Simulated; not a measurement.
# CaEu3 (P6_3/mmc): the equilibrium volume, part 2 of 3

Aim: the volume at which the pressure of CaEu3 (P6_3/mmc) vanishes.

DFT PBEsol, scalar-relativistic, plane waves, PAW. Earlier steps stand in the parts before.

## 3. Relaxing cell and atoms

Contents of input.yaml:

```yaml
crystal:
  lattice:
    - [8.02489122, 0.0, 0.0]
    - [-4.01244561, 6.94975966, 0.0]
    - [0.0, 0.0, 6.39887521]
  atoms:
    - { symbol: Ca, position: [0.6666666667, 0.3333333333, 0.25], spin: 0.2 }
    - { symbol: Ca, position: [0.3333333333, 0.6666666667, 0.75], spin: 0.2 }
    - { symbol: Eu, position: [0.33202599, 0.166012995, 0.75], spin: 7.88 }
    - { symbol: Eu, position: [0.833987005, 0.166012995, 0.75], spin: 7.88 }
    - { symbol: Eu, position: [0.833987005, 0.66797401, 0.75], spin: 7.88 }
    - { symbol: Eu, position: [0.66797401, 0.833987005, 0.25], spin: 7.88 }
    - { symbol: Eu, position: [0.166012995, 0.833987005, 0.25], spin: 7.88 }
    - { symbol: Eu, position: [0.166012995, 0.33202599, 0.25], spin: 7.88 }
basis:
  ecutwfc: 420
kpoints:
  mp_grid: { grid: [6, 6, 6] }
hamiltonian:
  xc: pbesol
scf:
  occupations: { method: gaussian, width: 0.05 }
  lower_state_search: "off"
output:
  forces: true
  stress: true
  eigenvalues: true
  populations: true
  write_density: true
  write_potential: true
  elf: true
  volumetric_format: npy
magnetization:
  spin_polarized: true
relax:
  adjacent_minimum: "off"
  f_tol: 0.005
  max_steps: 80
  cell: { stress_tol: 0.05 }
```

Run with:

```bash
dft run input.yaml --threads 8 --pin off --max-ram 14336MiB --backend cpu --events-out ev --progress --plain --runs-dir out
```

The log of the run:

```text
Warning: RAYON_NUM_THREADS=8 ignored (pool sized by the plan → 8); use --threads N
Eu: projections on atomic orbitals take those of the free atom [Kr 4d10] 4f7 5s2 5p6 5d0 6s2, of charge +0.00 (hamiltonian.pseudopotentials.projection_atoms); the dataset's partial waves leave at most 1.0e-3 of an orbital's norm unspanned inside its sphere
Engine: dft, aarch64-unknown-linux-gnu
Pseudopotentials: kind: paw
Pseudopotential: Ca, paw, valence charge 10, recommended cutoff 420 eV (normal), Ca.paw
Pseudopotential: Eu, paw, valence charge 17, recommended cutoff 420 eV (normal), Eu.paw
Functional definition: PBEsol
  exchange = pbesol_x
  correlation = pbesol_c
Crystal: 8 atoms, lattice volume = 356.872 Å³
Basis set: ecut = 420 eV, 7035 PW (Γ), exchange–correlation on 108×108×90 points (8 copies of the dense FFT grid, shifted against one another)
Bands: 102, of which v1, the nominal top of the filled ones, is band 61 counted from 1 (60 counted from 0)
Symmetry: 24 space group operations
Space group: P63/mmc (ITA 194), of the structure as read, at distance tolerance 7.1e-5 Å
Magnetic group: BNS 194.263 (UNI 1493), of the structure as read, at distance tolerance 7.1e-5 Å
k-points: 28 of 216
Non-local potential: Ca, projectors of the file, l = 0: 3, l = 1: 2, l = 2: 2
Non-local potential: Eu, projectors of the file, l = 0: 3, l = 1: 2, l = 2: 2, l = 3: 3
PAW form: soft (Blöchl's): semilocal exchange-correlation on the pseudo side does not see the compensation charge
PAW frozen core: Ca, regenerated for the run's functional, and the local potential with it (the file was generated under x = pbe(κ = 0.804, μ = 0.2195149727645171), c = pbe(β = 0.06672455060314922))
PAW frozen core: Eu, regenerated for the run's functional, and the local potential with it (the file was generated under x = pbe(κ = 0.804, μ = 0.2195149727645171), c = pbe(β = 0.06672455060314922))
PAW one-centre angular grid: Ca, 110 points (default); XC on 64 Gauss nodes
PAW one-centre angular grid: Eu, 590 points (default); XC on 64 Gauss nodes
Initial density: superposition of atomic densities (chi_scale 0.1, normalization cell)
Starting moments: Σ|m| = 47.68 μB on 8 of 8 sites
Initial wavefunctions: pseudopotential atomic-orbital guess
Functional: x = pbesol(κ = 0.804, μ = 0.12345679012345678), c = pbesol(β = 0.046)
SCF iter   1: F=—  HF=-55563.459527 eV  |F-HF|=—  |Δ(HF+E_count)|=         —  Δρ=2.48e-1 (↑2.48e-1 ↓1.81e-1)  dr2=1.80e1  dr2_m=1.50e2  M=49.506 μB ∫|m|=49.506 μB  β_m=0.30  ethr=3.10e-3  ⟨swp⟩=8.4  Hψ=26184  notcnv=0  defer=5
preconditioner: auto → Kerker (q_TF=auto, 2.281 Å⁻¹)  [metal: Δε(μ)=0.012 eV  Ē_g=3.435 eV  σ=0.050 eV  W_gap=0.13  n_scr=70 (ndim 8)  ℏωp=15.0 eV  f_vac=0.000  D(μ)=17.26/eV (n_scr^D=150)]
spin=Collinear: Kerker preconditioning applied to the charge; magnetization (m = ρ↑ − ρ↓) channel mixes plain (no charge-response kernel on spin).
SCF iter   2: F=—  HF=-55567.565865 eV  |F-HF|=—  |Δ(HF+E_count)|=    4.11e0  Δρ=1.60e-1 (↑1.60e-1 ↓1.29e-1)  dr2=4.63e0  dr2_m=6.80e1  M=48.619 μB ∫|m|=48.619 μB  β_m=0.30  ethr=3.10e-3  ⟨swp⟩=4.1  Hψ=14808  notcnv=0  defer=726
SCF iter   3: F=—  HF=-55570.558030 eV  |F-HF|=—  |Δ(HF+E_count)|=    2.99e0  Δρ=9.44e-2 (↑7.14e-2 ↓9.44e-2)  dr2=1.83e0  dr2_m=2.23e1  M=47.135 μB ∫|m|=47.135 μB  β_m=0.30  ethr=3.10e-3  ⟨swp⟩=6.9  Hψ=22137  notcnv=0  defer=626
SCF iter   4: F=—  HF=-55574.318623 eV  |F-HF|=—  |Δ(HF+E_count)|=    3.76e0  Δρ=1.12e-1 (↑1.12e-1 ↓6.34e-2)  dr2=8.48e0  dr2_m=2.48e1  M=47.916 μB ∫|m|=47.916 μB  β_m=0.30  ethr=1.50e-3  ⟨swp⟩=7.0  Hψ=22789  notcnv=0  defer=658
SCF iter   5: F=—  HF=-55572.778197 eV  |F-HF|=—  |Δ(HF+E_count)|=    1.54e0  Δρ=4.80e-2 (↑4.57e-2 ↓4.80e-2)  dr2=2.14e-2  dr2_m=7.16e0  M=46.909 μB ∫|m|=46.909 μB  β_m=0.30  ethr=1.50e-3  ⟨swp⟩=7.7  Hψ=22651  notcnv=0  defer=701
SCF iter   6: F=—  HF=-55573.176945 eV  |F-HF|=—  |Δ(HF+E_count)|=   3.99e-1  Δρ=3.84e-2 (↑3.84e-2 ↓3.38e-2)  dr2=1.00e-1  dr2_m=4.25e0  M=46.790 μB ∫|m|=46.790 μB  β_m=0.30  ethr=1.75e-5  ⟨swp⟩=4.6  Hψ=14681  notcnv=0  defer=691
SCF iter   7: F=—  HF=-55573.387624 eV  |F-HF|=—  |Δ(HF+E_count)|=   2.11e-1  Δρ=2.86e-2 (↑2.86e-2 ↓2.36e-2)  dr2=9.62e-2  dr2_m=2.23e0  M=46.594 μB ∫|m|=46.594 μB  β_m=0.30  ethr=1.75e-5  ⟨swp⟩=4.0  Hψ=10594  notcnv=0  defer=666
SCF iter   8: F=—  HF=-55573.483878 eV  |F-HF|=—  |Δ(HF+E_count)|=   9.63e-2  Δρ=1.68e-2 (↑1.25e-2 ↓1.68e-2)  dr2=9.31e-2  dr2_m=6.93e-1  M=46.288 μB ∫|m|=46.288 μB  β_m=0.30  ethr=1.75e-5  ⟨swp⟩=5.9  Hψ=15012  notcnv=0  defer=713
SCF iter   9: F=—  HF=-55573.521189 eV  |F-HF|=—  |Δ(HF+E_count)|=   3.73e-2  Δρ=1.54e-2 (↑1.54e-2 ↓1.20e-2)  dr2=3.54e-2  dr2_m=6.14e-1  M=46.329 μB ∫|m|=46.329 μB  β_m=1.00  ethr=1.75e-5  ⟨swp⟩=4.8  Hψ=13057  notcnv=0  defer=665
SCF iter  10: F=—  HF=-55573.487252 eV  |F-HF|=—  |Δ(HF+E_count)|=   3.39e-2  Δρ=4.59e-3 (↑4.59e-3 ↓5.64e-4)  dr2=5.03e-2  dr2_m=2.07e-2  M=46.053 μB ∫|m|=46.053 μB  β_m=0.30  ethr=1.75e-5  ⟨swp⟩=3.8  Hψ=11674  notcnv=0  defer=651
SCF iter  11: F=—  HF=-55573.548981 eV  |F-HF|=—  |Δ(HF+E_count)|=   6.17e-2  Δρ=4.56e-3 (↑4.56e-3 ↓3.70e-4)  dr2=5.63e-2  dr2_m=1.77e-2  M=46.001 μB ∫|m|=46.001 μB  β_m=0.30  ethr=1.75e-5  ⟨swp⟩=2.4  Hψ=6238  notcnv=0  defer=648
Mixer restart at iter 11: flushing history
spin-set hold released at iteration 11 (site moments contracting): the magnetisation degrees of freedom join the quasi-Newton model from the next iteration; the mixer history was flushed
SCF iter  12: F=—  HF=-55573.563514 eV  |F-HF|=—  |Δ(HF+E_count)|=   1.45e-2  Δρ=2.51e-3 (↑2.51e-3 ↓4.14e-4)  dr2=2.58e-2  dr2_m=5.54e-3  M=45.848 μB ∫|m|=45.848 μB  β_m=0.29  ethr=1.75e-5  ⟨swp⟩=5.2  Hψ=12455  notcnv=0  defer=670
SCF iter  13: F=—  HF=-55573.569828 eV  |F-HF|=—  |Δ(HF+E_count)|=   6.31e-3  Δρ=1.47e-3 (↑1.47e-3 ↓2.85e-4)  dr2=6.75e-3  dr2_m=1.75e-3  M=45.902 μB ∫|m|=45.902 μB  β_m=0.23  ethr=1.75e-5  ⟨swp⟩=4.0  Hψ=9632  notcnv=0  defer=646
SCF iter  14: F=—  HF=-55573.577885 eV  |F-HF|=—  |Δ(HF+E_count)|=   8.06e-3  Δρ=4.65e-4 (↑4.65e-4 ↓2.45e-4)  dr2=1.74e-3  dr2_m=2.99e-4  M=45.832 μB ∫|m|=45.832 μB  β_m=0.71  ethr=5.53e-6  ⟨swp⟩=3.0  Hψ=9705  notcnv=0  defer=644
SCF iter  15: F=—  HF=-55573.581007 eV  |F-HF|=—  |Δ(HF+E_count)|=   3.12e-3  Δρ=1.41e-4 (↑1.41e-4 ↓1.00e-4)  dr2=2.64e-4  dr2_m=2.78e-5  M=45.768 μB ∫|m|=45.768 μB  β_m=0.85  ethr=1.42e-6  ⟨swp⟩=2.4  Hψ=9651  notcnv=0  defer=644
SCF iter  16: F=—  HF=-55573.581103 eV  |F-HF|=—  |Δ(HF+E_count)|=   9.67e-5  Δρ=2.28e-4 (↑2.28e-4 ↓2.49e-5)  dr2=1.57e-4  dr2_m=4.84e-5  M=45.733 μB ∫|m|=45.733 μB  β_m=0.93  ethr=2.17e-7  ⟨swp⟩=2.8  Hψ=8334  notcnv=0  defer=641
SCF iter  17: F=—  HF=-55573.581096 eV  |F-HF|=—  |Δ(HF+E_count)|=   6.94e-6  Δρ=6.61e-5 (↑6.61e-5 ↓8.69e-6)  dr2=1.39e-5  dr2_m=4.04e-6  M=45.724 μB ∫|m|=45.724 μB  β_m=0.71  ethr=1.29e-7  ⟨swp⟩=1.3  Hψ=5156  notcnv=0  defer=640
SCF iter  18: F=—  HF=-55573.581299 eV  |F-HF|=—  |Δ(HF+E_count)|=   2.03e-4  Δρ=4.72e-6 (↑2.61e-6 ↓4.72e-6)  dr2=1.89e-7  dr2_m=2.63e-8  M=45.720 μB ∫|m|=45.720 μB  β_m=0.85  ethr=1.14e-8  ⟨swp⟩=2.1  Hψ=7283  notcnv=0  defer=638
iter 19 did not close the SCF: its close was put off until two iterations running show no level that it waits for move by more than its bar (scf_convergence_deferred on its scf_iter line)
SCF iter  19: F=-55573.581300 eV  HF=-55573.581300 eV  |F-HF|=2.10e-8  |Δ(HF+E_count)|=   2.12e-7  Δρ=3.10e-6 (↑3.10e-6 ↓1.59e-6)  dr2=4.57e-8  dr2_m=8.89e-9  M=45.719 μB ∫|m|=45.719 μB  β_m=0.93  ethr=8.20e-11  ⟨swp⟩=25.5  Hψ=58668  notcnv=0
iter 20 did not close the SCF: its close was put off until two iterations running show no level that it waits for move by more than its bar (scf_convergence_deferred on its scf_iter line)
SCF iter  20: F=-55573.581300 eV  HF=-55573.581300 eV  |F-HF|=9.09e-10  |Δ(HF+E_count)|=   3.09e-8  Δρ=9.05e-7 (↑9.05e-7 ↓6.52e-7)  dr2=5.82e-9  dr2_m=1.22e-9  M=45.720 μB ∫|m|=45.720 μB  β_m=0.96  ethr=3.74e-11  ⟨swp⟩=7.7  Hψ=32833  notcnv=0
SCF iter  21: F=-55573.581300 eV  HF=-55573.581300 eV  |F-HF|=3.93e-10  |Δ(HF+E_count)|=   7.36e-9  Δρ=3.81e-7 (↑3.81e-7 ↓2.53e-7)  dr2=6.79e-10  dr2_m=2.00e-10  M=45.720 μB ∫|m|=45.720 μB  ethr=4.77e-12  ⟨swp⟩=6.9  Hψ=30602  notcnv=0
SCF 1 converged in 21 iterations: F = -55573.581300 eV  dr2 = 6.79e-10
relax step   1: F+E_penalty+E_count = -55573.58129961 eV  Δ(F+E_penalty+E_count) = +0.000e0 eV  max|allowed force component| = 2.097e-2 eV/Å  Δτ_max = 0.0000 Å  P = -1.746 GPa  Ω = 356.872 Å³  (21 SCF iters, dr2 threshold 1.00e-7 eV, accepted)
[... 18 lines left out ...]
relax step   2: F+E_penalty+E_count = -55573.76642839 eV  Δ(F+E_penalty+E_count) = -1.851e-1 eV  max|allowed force component| = 2.750e-3 eV/Å  Δτ_max = 0.0040 Å  P = -1.097 GPa  Ω = 337.199 Å³  energy of the carried Pulay correction = +6.965e-3 eV  (9 SCF iters, dr2 threshold 8.00e-7 eV, accepted)
[... 17 lines left out ...]
relax step   3: F+E_penalty+E_count = -55573.86276142 eV  Δ(F+E_penalty+E_count) = -9.633e-2 eV  max|allowed force component| = 4.596e-2 eV/Å  Δτ_max = 0.0181 Å  P = +0.242 GPa  Ω = 307.905 Å³  energy of the carried Pulay correction = +1.869e-2 eV  (11 SCF iters, dr2 threshold 8.00e-7 eV, accepted)
[... 16 lines left out ...]
relax step   4: F+E_penalty+E_count = -55573.86501594 eV  Δ(F+E_penalty+E_count) = -2.255e-3 eV  max|allowed force component| = 3.170e-2 eV/Å  Δτ_max = 0.0227 Å  P = -0.007 GPa  Ω = 312.621 Å³  energy of the carried Pulay correction = +1.668e-2 eV  (10 SCF iters, dr2 threshold 1.89e-7 eV, accepted)
[... 15 lines left out ...]
relax step   5: F+E_penalty+E_count = -55573.86593534 eV  Δ(F+E_penalty+E_count) = -9.194e-4 eV  max|allowed force component| = 5.051e-4 eV/Å  Δτ_max = 0.0096 Å  P = -0.002 GPa  Ω = 312.481 Å³  energy of the carried Pulay correction = +1.674e-2 eV  (9 SCF iters, dr2 threshold 6.28e-8 eV, accepted)
[... 14 lines left out ...]
relax step   6: F+E_penalty+E_count = -55573.85152657 eV  Δ(F+E_penalty+E_count) = +1.441e-2 eV  max|allowed force component| = 6.325e-4 eV/Å  Δτ_max = 0.0000 Å  P = -0.026 GPa  Ω = 312.481 Å³  stress off target by 2.80e-2 GPa  SCF on the basis re-selected at this cell (its energy is not comparable with the rows above)  (9 SCF iters)
basis re-selected at this cell: Δ(F+E_penalty+E_count) = +1.441e-2 eV, ΔP = -0.024 GPa vs the last step (what re-selecting the basis moved, of the pressure what is left beyond the Pulay correction that the steps carried, after the strain that the cell walked since its last selection, with what the two solves' SCF thresholds leave and, on support functions, any second-order correction that the steps lacked; it is no measure of the basis error at this ecutwfc). This SCF's stress stands 2.80e-2 GPa from its target on what of the cell is left free (relax.cell.stress_tol is 5.00e-2 GPa) and its largest allowed force component is 6.33e-4 eV/Å (relax.f_tol is 5.00e-3 eV/Å): within both
SCF converged after 9 iterations
Magnetization: 45.9233 μB (83.9616 up, 38.0384 down)
Absolute magnetization: 45.9233 μB (∫|ρ↑−ρ↓|, with the PAW one-centre terms)
Spin contamination: 0.0387 ħ² per cell (⟨S²⟩ above its minimum at these occupations)
Per-site moments (μB) at R_I (Å): [(0.236168118168936, 1.5658852112824029), (0.23616811816893662, 1.5658852112824029), (7.156278450966851, 1.5621620431234597), (7.156278450966849, 1.5621620431234597), (7.156278450966852, 1.5621620431234595), (7.156278450966851, 1.5621620431234595), (7.156278450966851, 1.56216204312346), (7.156278450966851, 1.5621620431234597)]
Free energy (F): -55573.851527 eV
Harris-Foulkes:  -55573.851527 eV  (|F-HF|=2.18e-11)
Internal energy: -55573.834350 eV  (E = F + TS)
E sigma→0 (E₀):  -55573.842938 eV
Entropy (-TS):   -0.017176 eV (-2.147 meV/atom)
Fermi energy:    8.686337 eV
--- Per-component energies (eV) ---
  E_band       = -578.546727
  E_kinetic    = 2666.284448
  E_local      = -14572.854091  (includes V_loc(G=0)·N_el)
  E_nonlocal   = 2975.045557
  E_hartree    = 5684.584980
  E_xc         = -1323.466884
  E_vxc        = -1549.662284  (∫ρ·V_xc dr)
  E_paw        = -39392.012060  (= ΣΔE_a)
  E_vpaw       = -1466.531039  (= ΣTr[D̂ρ^β])
  E_aug_tail   = -0.000012  (compensation charges beyond the density's cutoff)
  E_ewald      = -11615.174862
  E_core_change = 3.758575  (= ΣΔE_core)
  E_smearing   = -0.017176  (= −TS)
  E_closure    = -0.000000  (closes the sum)
  Σ components = -55573.851527   (vs F -55573.851527, Δ=0.00e0)
--- Forces (eV/Å), atoms counted from 1 ---
  atom   1  Ca    -0.00000000    -0.00000000     0.00000000
  atom   2  Ca     0.00000000     0.00000000     0.00000000
  atom   3  Eu    -0.00054779    -0.00031627     0.00000000
  atom   4  Eu     0.00054779    -0.00031627     0.00000000
  atom   5  Eu     0.00000000     0.00063253     0.00000000
  atom   6  Eu     0.00054779     0.00031627     0.00000000
  atom   7  Eu    -0.00054779     0.00031627     0.00000000
  atom   8  Eu     0.00000000    -0.00063253     0.00000000
  max |Σ_I F_I| component: 8.64e-18 eV/Å
--- Stress (GPa, compression-positive) ---
       -0.028044       0.000000       0.000000
        0.000000      -0.028044       0.000000
        0.000000       0.000000      -0.023140
  P = ⅓ Tr σ = -0.0264 GPa (-0.264 kbar)
--- Band table (eV; the first three rows and the last of 56) ---
  k-point 0 ↑: bands = ["-32.8092", "-32.7770", "-32.7770", "-32.7740", "-32.7610", "-32.7610", "-32.7032", "-32.7005", "-13.8108", "-13.8063", "-13.8058", "-13.8058", "-13.8016", "-13.8016", "-11.8245", "-11.7789", "-11.7271", "-11.6492", "-11.6492", "-11.6374", "-11.6374", "-11.6300", "-11.6300", "-11.5171", "-11.4454", "-11.4454", "-11.3947", "-11.3947", "-11.3831", "-11.3815", "-11.3815", "-11.3794", "4.1991", "6.9014", "7.1038", "7.1219", "7.1219", "7.5572", "7.6759", "7.7683", "7.7683", "8.1165", "8.1165", "8.1565", "8.1618", "8.1770", "8.1835", "8.1835", "8.1890", "8.1890", "8.1980", "8.1980", "8.2019", "8.2110", "8.2128", "8.2128", "8.2150", "8.2150", "8.2164", "8.2184", "8.2184", "8.2215", "8.2317", "8.2317", "8.2452", "8.2703", "8.2703", "8.2950", "8.2950", "8.2999", "8.2999", "8.3041", "8.3068", "8.3223", "8.3223", "8.3228", "8.3243", "8.3305", "8.3305", "8.3395", "8.3395", "8.3510", "8.3608", "8.4599", "8.4599", "8.6346", "8.6346", "8.9406", "9.3075", "9.7713", "10.1202", "10.1202", "10.2800", "10.5328", "10.5328", "10.6779", "10.6779", "10.7791", "10.7791", "10.7971", "10.8833", "11.2214"]
[... 3 lines left out ...]
--- Relaxed structure (5 steps of the walk, 5 accepted, 1 SCFs on fresh bases) ---
  F+E_penalty+E_count = -55573.85152657 eV   max|allowed force component| = 6.325e-4 eV/Å   (the final SCF, on the basis selected at the relaxed cell)
  cell:  # Å, volume = 312.4810 Å³
    - [7.651169661617753, 0.0, 0.0]
    - [-3.8255848308088765, 6.626107295625762, 0.0]
    - [0.0, 0.0, 6.163640289544236]
  atoms:
    - { symbol: Ca, position: [0.6666666666666669, 0.3333333333333333, 0.25] }
    - { symbol: Ca, position: [0.3333333333333333, 0.6666666666666667, 0.75] }
    - { symbol: Eu, position: [0.33216415061759513, 0.16608207530879757, 0.75] }
    - { symbol: Eu, position: [0.8339179246912025, 0.16608207530879757, 0.75] }
    - { symbol: Eu, position: [0.8339179246912023, 0.6678358493824047, 0.75] }
    - { symbol: Eu, position: [0.6678358493824048, 0.8339179246912024, 0.25] }
    - { symbol: Eu, position: [0.16608207530879754, 0.8339179246912024, 0.25] }
    - { symbol: Eu, position: [0.16608207530879757, 0.33216415061759513, 0.25] }
--- Löwdin populations: 8 sites ---
  site symbol       q [e]    m [muB]
     0     Ca      8.6792     0.0105
     1     Ca      8.6792     0.0105
     2     Eu     17.3241     7.5957
     3     Eu     17.3241     7.5957
     4     Eu     17.3241     7.5957
     5     Eu     17.3241     7.5957
     6     Eu     17.3241     7.5957
     7     Eu     17.3241     7.5957
  spilling = 0.005715 (of n_electrons = 122.000000)
```

Run time: 3.7 min. Hardware: 8 threads of Arm Neoverse V2, shared host; peak memory 2.5 GiB.

Relaxation path:

```csv
step,energy from step 1 (meV/atom),largest force component (eV/Å),pressure (GPa),volume (Å³/atom)
1,0.0,0.021,-1.75,44.609
2,-23.1,0.003,-1.10,42.150
3,-35.2,0.046,0.24,38.488
4,-35.5,0.032,-0.01,39.078
5,-35.6,0.001,0.00,39.060
6,-33.8,0.001,-0.03,39.060
```

Step 1 is the start. Step 6 repeats the geometry before it on a plane-wave basis chosen anew for the final cell, which shifts the energy by +1.8 meV/atom. The run keeps the 24 symmetry operations that it found, so it can't reach a distortion that breaks them.

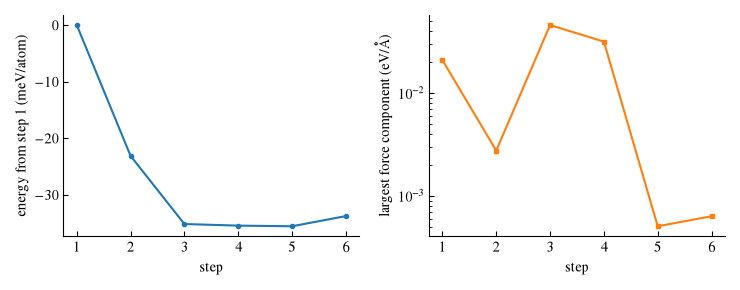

Energy and largest force along the relaxation.

Read off: volume 39.060 Å³/atom, pressure -0.03 GPa, no gap, spin moments in the atoms' spheres Ca 0.24; Eu 7.16 μB.

[end of part 2 of 3]
